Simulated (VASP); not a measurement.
# NiS: magnetic orders, part 2 of 3

Wanted: the lowest of several collinear orders of NiS. The start is a cell from a database of measured crystal structures.

VASP 6.6.1, plane waves and PAW; the level of theory is named at each step.

Still holding for the runs below: The magnetic state follows from one typed start and may not be the lowest.

So far, largest spin moment in the PAW sphere (μB): step 2 (magnetic order, start order fm, signs ++++) 1.65.

The database entry behind the starting cell differs from later determinations by our own check (about 0.4 % short), so it need not match the best structure at ambient conditions.

### 3. Magnetic order, start order AFM 1, signs ++--

This step: r2SCAN, DFT+U (Ni d 4 eV), spin-polarised, from moments of both signs; plane waves and PAW (Ni, S) (VASP 6.6.1).

File INCAR:

```
SYSTEM = NiS
PREC = Accurate
ENCUT = 350
EDIFF = 1E-06
NELM = 150
ISMEAR = 0
SIGMA = 0.05
LREAL = .FALSE.
ALGO = Normal
METAGGA = R2SCAN
LASPH = .TRUE.
NBANDS = 46
ISPIN = 2
MAGMOM = 1 1 -1 -1 0 0 0 0
LDAU = .TRUE.
LDAUTYPE = 2
LDAUL = 2 -1
LDAUU = 4 0
LDAUJ = 0 0
LDAUPRINT = 1
LMAXMIX = 4
LORBIT = 11
LWAVE = .FALSE.
LCHARG = .TRUE.
KPAR = 2
AMIX = 0.2
BMIX = 1E-04
AMIX_MAG = 0.8
BMIX_MAG = 1E-04
```

File POSCAR:

```
NiS
1.0
    6.8500000000      0.0000000000      0.0000000000
   -1.7125000000      2.9661370080      0.0000000000
    0.0000000000      0.0000000000      5.3400000000
Ni S
4 4
Direct
    0.0000000000      0.0000000000      0.5000000000
    0.5000000000      0.0000000000      0.5000000000
    0.0000000000      0.0000000000      0.0000000000
    0.5000000000      0.0000000000      0.0000000000
    0.3333333334      0.3333333333      0.7500000000
    0.8333333334      0.3333333333      0.7500000000
    0.1666666667      0.6666666667      0.2500000000
    0.6666666667      0.6666666667      0.2500000000
```

File KPOINTS:

```
Automatic mesh
0
Gamma
6 6 3
0 0 0
```

The projector-augmented-wave data sets are Ni and S (PBE family, release 64).

The run is started by

```bash
mpirun -np 2 vasp_std
```

What it wrote:

```text
[banner, memory and clock lines left out]
running    2 mpi-ranks, on    1 nodes
 distrk:  each k-point on    1 cores,    2 groups
 distr:  one band on    1 cores,    1 groups

 POSCAR found type information on POSCAR NiS
 POSCAR found :  2 types and       8 ions
 [... a notice as in an earlier step ...]

 LDA part: xc-table for (None), standard interpolation
 POSCAR, INCAR and KPOINTS ok, starting setup
 FFT: planning ... GRIDC
 FFT: planning ... GRID_SOFT
 FFT: planning ... GRID
 WAVECAR not read
 entering main loop
       N       E                     dE             d eps       ncg     rms          rms(c)
DAV:   1     0.413652630895E+03    0.41365E+03   -0.21941E+04  5896   0.124E+03
DAV:   2    -0.299395739381E+02   -0.44359E+03   -0.41650E+03  5972   0.320E+02
DAV:   3    -0.829278921840E+02   -0.52988E+02   -0.50123E+02  6478   0.126E+02
DAV:   4    -0.851195966145E+02   -0.21917E+01   -0.21656E+01  7168   0.253E+01
DAV:   5    -0.851875038676E+02   -0.67907E-01   -0.67856E-01  7682   0.451E+00    0.271E+01
DAV:   6    -0.743911190199E+02    0.10796E+02   -0.19251E+01  7092   0.636E+01    0.231E+01
DAV:   7    -0.754968179629E+02   -0.11057E+01   -0.28439E+00  7068   0.140E+01    0.185E+01
DAV:   8    -0.772315998108E+02   -0.17348E+01   -0.78972E-01 10374   0.280E+01    0.118E+01
DAV:   9    -0.769644451490E+02    0.26715E+00   -0.21059E+00  8312   0.295E+01    0.672E+00
DAV:  10    -0.776817112212E+02   -0.71727E+00   -0.14988E+00  8376   0.146E+01    0.287E+00
DAV:  11    -0.776111725260E+02    0.70539E-01   -0.16383E-01  7898   0.735E+00    0.136E+00
DAV:  12    -0.776116480536E+02   -0.47553E-03   -0.80870E-02  8398   0.216E+00    0.820E-01
DAV:  13    -0.776100326346E+02    0.16154E-02   -0.84719E-03  9018   0.206E+00    0.491E-01
DAV:  14    -0.776156289679E+02   -0.55963E-02   -0.41295E-03  8106   0.116E+00    0.201E-01
DAV:  15    -0.776163256239E+02   -0.69666E-03   -0.71956E-04  8608   0.271E-01    0.839E-02
DAV:  16    -0.776164909806E+02   -0.16536E-03   -0.24627E-04  9818   0.256E-01    0.262E-02
DAV:  17    -0.776164943213E+02   -0.33407E-05   -0.15729E-04  6942   0.998E-02    0.245E-02
DAV:  18    -0.776164933148E+02    0.10065E-05   -0.77641E-06  7038   0.341E-02    0.131E-02
DAV:  19    -0.776164957832E+02   -0.24684E-05   -0.74853E-07  3934   0.212E-02    0.105E-02
DAV:  20    -0.776164959363E+02   -0.15312E-06   -0.12025E-06  3854   0.269E-02
   1 F= -.77616496E+02 E0= -.77616496E+02  d E =-.104312E-13  mag=    -0.0000
```

Wall time 16 min (2 MPI ranks of AMD EPYC 7R43, shared host); peak memory 0.55 GiB; 31 min of CPU time.

From OUTCAR (step 3):

```text
 Found     32 irreducible k-points:

   NELECT =      64.0000    total number of electrons

atom =   1  type =  1  l = 2

 onsite density matrix

spin component  1

  0.9750 -0.0000  0.0000  0.0188 -0.0000
 -0.0000  0.9870  0.0000  0.0000  0.0188
  0.0000  0.0000  0.9668  0.0000  0.0000
  0.0188  0.0000  0.0000  0.9870 -0.0000
 -0.0000  0.0188  0.0000 -0.0000  0.9750

spin component  2

  0.7286  0.0000 -0.0001 -0.3271 -0.0000
  0.0000  0.4938 -0.0000  0.0001 -0.3271
 -0.0001 -0.0000  0.9590 -0.0001 -0.0000
 -0.3271  0.0001 -0.0001  0.4939  0.0000
 -0.0000 -0.3271 -0.0000  0.0000  0.7286

 occupancies and eigenvectors

  o =  0.2636  v =  0.0000  0.0000  0.0000  0.0000  0.0000 -0.2877  0.7083 -0.0000 -0.4089  0.4983      0.0000  0.0000  0.0000  0.0000  0.0000  0.0000  0.0000  0.0000  0.0000  0.0000
  o =  0.2638  v =  0.0000  0.0000  0.0000  0.0000  0.0000  0.4984  0.4089  0.0001  0.7082  0.2877      0.0000  0.0000  0.0000  0.0000  0.0000  0.0000  0.0000  0.0000  0.0000  0.0000
  o =  0.9588  v =  0.0000  0.0000  0.0000  0.0000  0.0000  0.7069 -0.2872  0.0620 -0.4974  0.4081      0.0000  0.0000  0.0000  0.0000  0.0000  0.0000  0.0000  0.0000  0.0000  0.0000
  o =  0.9588  v =  0.0000  0.0000  0.0000  0.0000  0.0000  0.4089  0.4983  0.0000 -0.2877 -0.7083      0.0000  0.0000  0.0000  0.0000  0.0000  0.0000  0.0000  0.0000  0.0000  0.0000
  o =  0.9590  v =  0.0000  0.0000  0.0000  0.0000  0.0000  0.0440 -0.0178 -0.9981 -0.0308  0.0254      0.0000  0.0000  0.0000  0.0000  0.0000  0.0000  0.0000  0.0000  0.0000  0.0000
  o =  0.9613  v = -0.6994  0.2949 -0.0009  0.5107 -0.4038  0.0000  0.0000  0.0000  0.0000  0.0000      0.0000  0.0000  0.0000  0.0000  0.0000  0.0000  0.0000  0.0000  0.0000  0.0000
  o =  0.9613  v =  0.4036  0.5113  0.0000 -0.2952 -0.6990  0.0000  0.0000  0.0000  0.0000  0.0000      0.0000  0.0000  0.0000  0.0000  0.0000  0.0000  0.0000  0.0000  0.0000  0.0000
  o =  0.9668  v =  0.0008 -0.0001 -1.0000 -0.0001  0.0005  0.0000  0.0000  0.0000  0.0000  0.0000      0.0000  0.0000  0.0000  0.0000  0.0000  0.0000  0.0000  0.0000  0.0000  0.0000
  o =  1.0007  v = -0.5107 -0.4038 -0.0005 -0.6994 -0.2949  0.0000  0.0000  0.0000  0.0000  0.0000      0.0000  0.0000  0.0000  0.0000  0.0000  0.0000  0.0000  0.0000  0.0000  0.0000
  o =  1.0007  v =  0.2952 -0.6990 -0.0000  0.4036 -0.5113  0.0000  0.0000  0.0000  0.0000  0.0000      0.0000  0.0000  0.0000  0.0000  0.0000  0.0000  0.0000  0.0000  0.0000  0.0000

atom =   2  type =  1  l = 2

 onsite density matrix

spin component  1

spin component  2

 occupancies and eigenvectors

atom =   3  type =  1  l = 2

 onsite density matrix

spin component  1

  0.7286 -0.0000 -0.0001  0.3271 -0.0000
 -0.0000  0.4938  0.0000  0.0001  0.3271
 -0.0001  0.0000  0.9590  0.0001 -0.0000
  0.3271  0.0001  0.0001  0.4939 -0.0000
 -0.0000  0.3271 -0.0000 -0.0000  0.7286

spin component  2

  0.9750  0.0000  0.0000 -0.0188 -0.0000
  0.0000  0.9870 -0.0000  0.0000 -0.0188
  0.0000 -0.0000  0.9668 -0.0000  0.0000
 -0.0188  0.0000 -0.0000  0.9870  0.0000
 -0.0000 -0.0188  0.0000  0.0000  0.9750

 occupancies and eigenvectors

  o =  0.2636  v = -0.2877 -0.7083 -0.0000  0.4089  0.4983  0.0000  0.0000  0.0000  0.0000  0.0000      0.0000  0.0000  0.0000  0.0000  0.0000  0.0000  0.0000  0.0000  0.0000  0.0000
  o =  0.2638  v =  0.4984 -0.4089  0.0001 -0.7082  0.2877  0.0000  0.0000  0.0000  0.0000  0.0000      0.0000  0.0000  0.0000  0.0000  0.0000  0.0000  0.0000  0.0000  0.0000  0.0000
  o =  0.9588  v =  0.7069  0.2872  0.0620  0.4974  0.4081  0.0000  0.0000  0.0000  0.0000  0.0000      0.0000  0.0000  0.0000  0.0000  0.0000  0.0000  0.0000  0.0000  0.0000  0.0000
  o =  0.9588  v =  0.4089 -0.4983  0.0000  0.2877 -0.7083  0.0000  0.0000  0.0000  0.0000  0.0000      0.0000  0.0000  0.0000  0.0000  0.0000  0.0000  0.0000  0.0000  0.0000  0.0000
  o =  0.9590  v =  0.0440  0.0178 -0.9981  0.0308  0.0254  0.0000  0.0000  0.0000  0.0000  0.0000      0.0000  0.0000  0.0000  0.0000  0.0000  0.0000  0.0000  0.0000  0.0000  0.0000
  o =  0.9613  v =  0.0000  0.0000  0.0000  0.0000  0.0000  0.6994  0.2949  0.0009  0.5107  0.4038      0.0000  0.0000  0.0000  0.0000  0.0000  0.0000  0.0000  0.0000  0.0000  0.0000
  o =  0.9613  v =  0.0000  0.0000  0.0000  0.0000  0.0000  0.4036 -0.5113  0.0000  0.2952 -0.6990      0.0000  0.0000  0.0000  0.0000  0.0000  0.0000  0.0000  0.0000  0.0000  0.0000
  o =  0.9668  v =  0.0000  0.0000  0.0000  0.0000  0.0000 -0.0008 -0.0001  1.0000 -0.0001 -0.0005      0.0000  0.0000  0.0000  0.0000  0.0000  0.0000  0.0000  0.0000  0.0000  0.0000
  o =  1.0007  v =  0.0000  0.0000  0.0000  0.0000  0.0000 -0.5107  0.4038 -0.0005  0.6994 -0.2949      0.0000  0.0000  0.0000  0.0000  0.0000  0.0000  0.0000  0.0000  0.0000  0.0000
  o =  1.0007  v =  0.0000  0.0000  0.0000  0.0000  0.0000  0.2952  0.6990 -0.0000 -0.4036 -0.5113      0.0000  0.0000  0.0000  0.0000  0.0000  0.0000  0.0000  0.0000  0.0000  0.0000

atom =   4  type =  1  l = 2

 onsite density matrix

spin component  1

spin component  2

 occupancies and eigenvectors

 E-fermi :   8.1703

 spin component 1
 k-point     1 :       0.0000    0.0000    0.0000
  band No.  band energies     occupation
    ...
     28       6.4867      1.00000
     29       6.5302      1.00000
     30       7.1562      1.00000
     31       7.1563      1.00000
     32       7.8438      1.00000
     33      10.1368      0.00000
     34      10.6211      0.00000
     35      10.6230      0.00000
     36      10.9129      0.00000
     37      12.7568      0.00000
    ...

 k-point     2 :       0.1667    0.0000    0.0000
  band No.  band energies     occupation
    ...
     28       6.5028      1.00000
     29       6.6728      1.00000
     30       6.7094      1.00000
     31       7.0734      1.00000
     32       7.8953      1.00000
     33      10.2401      0.00000
     34      10.4277      0.00000
     35      10.6253      0.00000
     36      10.8866      0.00000
     37      13.0774      0.00000
    ...

 k-point     3 :       0.3333    0.0000    0.0000
  band No.  band energies     occupation
    ...
     28       6.0733      1.00000
     29       6.5601      1.00000
     30       6.8756      1.00000
     31       7.0375      1.00000
     32       7.8098      1.00000
     33      10.3227      0.00000
     34      10.4240      0.00000
     35      10.6561      0.00000
     36      10.8171      0.00000
     37      13.2803      0.00000
    ...

 k-point     4 :       0.5000    0.0000    0.0000
  band No.  band energies     occupation
    ...
     28       5.7560      1.00000
     29       6.6814      1.00000
     30       6.6814      1.00000
     31       7.4699      1.00000
     32       7.4699      1.00000
     33      10.4300      0.00000
     34      10.4300      0.00000
     35      10.7289      0.00000
     36      10.7289      0.00000
     37      13.6392      0.00000
    ...

  Total        5.7071529      5.7227412      7.7823931     -0.0134999      0.0000000      0.0000000
  in kB       84.2766093     84.5067999    114.9213475     -0.1993509      0.0000000      0.0000000
  external PRESSURE =      94.5682522 kB  Pullay stress =       0.0000000 kB

 POSITION                                       TOTAL-FORCE (eV/Angst)
 -----------------------------------------------------------------------------------
      0.00000      0.00000      2.67000        -0.000000     -0.000000      0.000000
      3.42500      0.00000      2.67000        -0.000000     -0.000000      0.000000
      0.00000      0.00000      0.00000        -0.000000      0.000000      0.000000
      3.42500      0.00000      0.00000        -0.000000      0.000000      0.000000
      1.71250      0.98871      4.00500        -0.000087     -0.000050     -0.000000
      5.13750      0.98871      4.00500        -0.000087     -0.000050     -0.000000
      0.00000      1.97742      1.33500         0.000087      0.000050      0.000000
      3.42500      1.97742      1.33500         0.000087      0.000050      0.000000
 -----------------------------------------------------------------------------------
    total drift:                               -0.000001     -0.000000     -0.000000

  FREE ENERGIE OF THE ION-ELECTRON SYSTEM (eV)
  ---------------------------------------------------
  free  energy   TOTEN  =       -77.6164959363 eV

  energy  without entropy=      -77.6164959363  energy(sigma->0) =      -77.61649594

 total charge
# of ion       s       p       d       tot
------------------------------------------
    1        0.387   0.480   8.269   9.136
    2        0.387   0.480   8.269   9.136
    3        0.387   0.480   8.269   9.136
    4        0.387   0.480   8.269   9.136
    5        1.317   2.490   0.000   3.807
    6        1.317   2.490   0.000   3.807
    7        1.317   2.490   0.000   3.807
    8        1.317   2.490   0.000   3.807
--------------------------------------------------
tot          6.816  11.879  33.076  51.771

 magnetization (x)
# of ion       s       p       d       tot
------------------------------------------
    1       -0.005  -0.016   1.488   1.467
    2       -0.005  -0.016   1.488   1.467
    3        0.005   0.016  -1.488  -1.467
    4        0.005   0.016  -1.488  -1.467
    5        0.000   0.000   0.000   0.000
    6        0.000   0.000   0.000   0.000
    7        0.000   0.000   0.000   0.000
    8        0.000   0.000   0.000   0.000
--------------------------------------------------
tot          0.000   0.000   0.000   0.000

[... 9 parts as in an earlier step ...]

[... 4 further parts left out ...]
```

This step gave:

```
electronic cycles              : 20
free energy (TOTEN)            : -77.6165 eV
Fermi energy                   : 8.170 eV
gap on the k-mesh              : 1.900 eV
least direct gap on the k-mesh : 2.179 eV
```

Spin moment in the PAW sphere by atom:

| atom | spin moment in the PAW sphere (μB) |
| --- | --- |
| Ni1 | 1.47 |
| Ni2 | 1.47 |
| Ni3 | -1.47 |
| Ni4 | -1.47 |
| S5 | 0.00 |
| S6 | 0.00 |
| S7 | 0.00 |
| S8 | 0.00 |

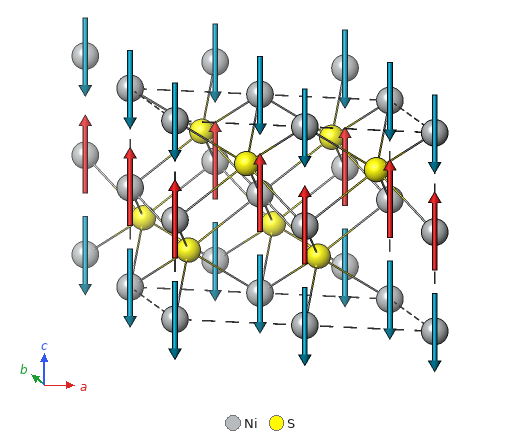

Spin moment in the PAW sphere as arrows, the longest 1.47 μB. Up and down stand for the sign. Arrows give size and sign along the axis of quantisation, drawn up and down the page. The two directions have two colours. Bonds to atoms that aren't drawn are left out. 1×2×1 cells are drawn. Some periodic images of atoms are drawn too.

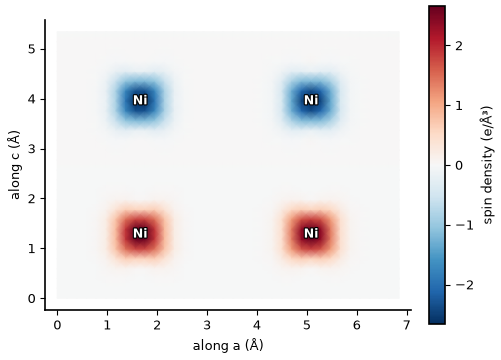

Spin density in the ac plane at fractional y = 0.000, with atoms of Ni within 0.2 Å of it. The map starts off the cell's origin, so that atoms lie inside it.

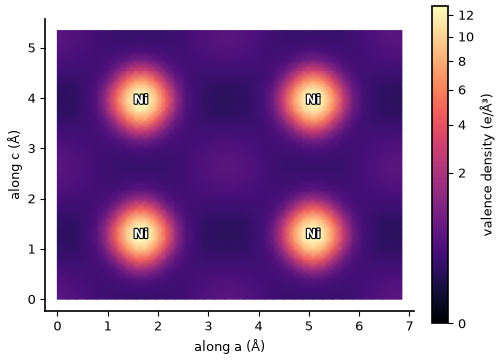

Valence density in the ac plane at fractional y = 0.000, with atoms of Ni within 0.2 Å of it. It is the smooth field of the valence electrons, not physical close to the nuclei. The map starts off the cell's origin, so that atoms lie inside it. The colour scale is stretched toward low values.

The largest moment at the end is 1.47 μB, and the moments of the cell sum to 0.00 μB.

### 4. Magnetic order, start order AFM 2, signs +-+-

Changes to INCAR since step 3:

```diff
@@ -13,3 +13,3 @@
 ISPIN = 2
-MAGMOM = 1 1 -1 -1 0 0 0 0
+MAGMOM = 1 -1 1 -1 0 0 0 0
 LDAU = .TRUE.
@@ -23,3 +23,3 @@
 LWAVE = .FALSE.
-LCHARG = .TRUE.
+LCHARG = .FALSE.
 KPAR = 2
```

POSCAR is that of step 3.

KPOINTS is that of step 3.

The run is started by

```bash
mpirun -np 2 vasp_std
```

What it wrote:

```text
[... set-up lines as in an earlier step ...]
 entering main loop
       N       E                     dE             d eps       ncg     rms          rms(c)
DAV:   1     0.414137910017E+03    0.41414E+03   -0.21940E+04  5888   0.124E+03
DAV:   2    -0.299387607212E+02   -0.44408E+03   -0.41751E+03  5974   0.321E+02
DAV:   3    -0.828069749727E+02   -0.52868E+02   -0.50144E+02  6528   0.126E+02
DAV:   4    -0.849904992027E+02   -0.21835E+01   -0.21578E+01  7096   0.253E+01
[...]
DAV:  19    -0.771816950638E+02    0.62391E-05   -0.33911E-05  7128   0.624E-02    0.135E-02
DAV:  20    -0.771816960442E+02   -0.98037E-06   -0.15305E-05  7960   0.529E-02    0.164E-02
DAV:  21    -0.771816951301E+02    0.91404E-06   -0.31826E-06  5788   0.281E-02
   1 F= -.77181695E+02 E0= -.77181695E+02  d E =-.861855E-16  mag=     0.0000
```

Run time: 16 min. Hardware: 2 MPI ranks; peak memory 0.56 GiB.

From OUTCAR (step 4):

```text
  Total        7.3710308      7.2298186      9.5132502      0.1222933      0.0000000      0.0000000
  in kB      108.8468263    106.7615689    140.4806360      1.8058859      0.0000000      0.0000000
  external PRESSURE =     118.6963438 kB  Pullay stress =       0.0000000 kB

 POSITION                                       TOTAL-FORCE (eV/Angst)
 -----------------------------------------------------------------------------------
      0.00000      0.00000      2.67000        -0.000000      0.000000      0.000000
      3.42500      0.00000      2.67000        -0.000000      0.000000      0.000000
      0.00000      0.00000      0.00000        -0.000000      0.000000      0.000000
      3.42500      0.00000      0.00000        -0.000000      0.000000      0.000000
      1.71250      0.98871      4.00500        -0.088225     -0.050937      0.000000
      5.13750      0.98871      4.00500        -0.088225     -0.050937     -0.000000
      0.00000      1.97742      1.33500         0.088225      0.050937     -0.000000
      3.42500      1.97742      1.33500         0.088225      0.050937      0.000000
 -----------------------------------------------------------------------------------
    total drift:                               -0.000001     -0.000000     -0.000000

  FREE ENERGIE OF THE ION-ELECTRON SYSTEM (eV)
  ---------------------------------------------------
  free  energy   TOTEN  =       -77.1816951301 eV

  energy  without entropy=      -77.1816951301  energy(sigma->0) =      -77.18169513

 magnetization (x)
# of ion       s       p       d       tot
------------------------------------------
    1        0.003   0.002   1.540   1.544
    2       -0.003  -0.002  -1.540  -1.544
    3        0.003   0.002   1.540   1.544
    4       -0.003  -0.002  -1.540  -1.544
    5       -0.009  -0.056   0.000  -0.065
    6        0.009   0.056   0.000   0.065
    7        0.009   0.056   0.000   0.065
    8       -0.009  -0.056   0.000  -0.065
--------------------------------------------------
tot          0.000   0.000  -0.000  -0.000

[... 2 parts as in an earlier step ...]

[... 1 further part left out ...]
[key lines of the parts left out:]
E-fermi :   8.7164
```

Spin moment in the PAW sphere by atom:

| atom | spin moment in the PAW sphere (μB) |
| --- | --- |
| Ni1 | 1.54 |
| Ni2 | -1.54 |
| Ni3 | 1.54 |
| Ni4 | -1.54 |
| S5 | -0.07 |
| S6 | 0.07 |
| S7 | 0.07 |
| S8 | -0.07 |

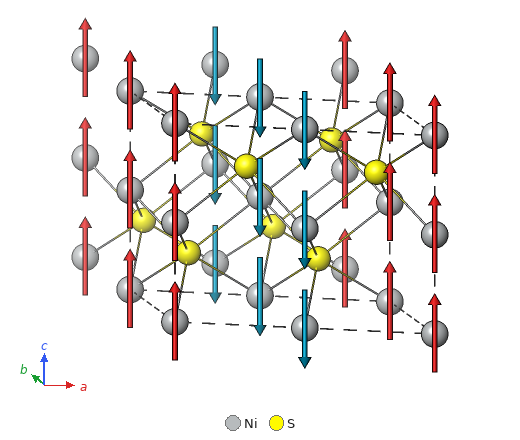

Spin moment in the PAW sphere as arrows, the longest 1.54 μB. Up and down stand for the sign. Arrows give size and sign along the axis of quantisation, drawn up and down the page. The two directions have two colours. Bonds to atoms that aren't drawn are left out. 1×2×1 cells are drawn. Some periodic images of atoms are drawn too.

The largest moment at the end is 1.54 μB, and the moments of the cell sum to 0.00 μB.

(Continued in part 3 of 3.)

[Lines on the potential files, build, host, timing and source positions are cut from VASP's logs without a mark.]

[Logs are printed without paths, hosts, clocks, repeated set-up lines and the standing remarks that a program may print on its own settings, such as how far it seeks lower states.]

[Hosts, paths, dates, database ids (printed as entryN), source tags and the programs' standing remarks are cut or masked in the printed files.]

[Runs that stopped without an error message from VASP are left out.]

[In band tables of VASP the shares of atoms and orbitals are scaled to a sum of 1 inside the atoms' spheres.]
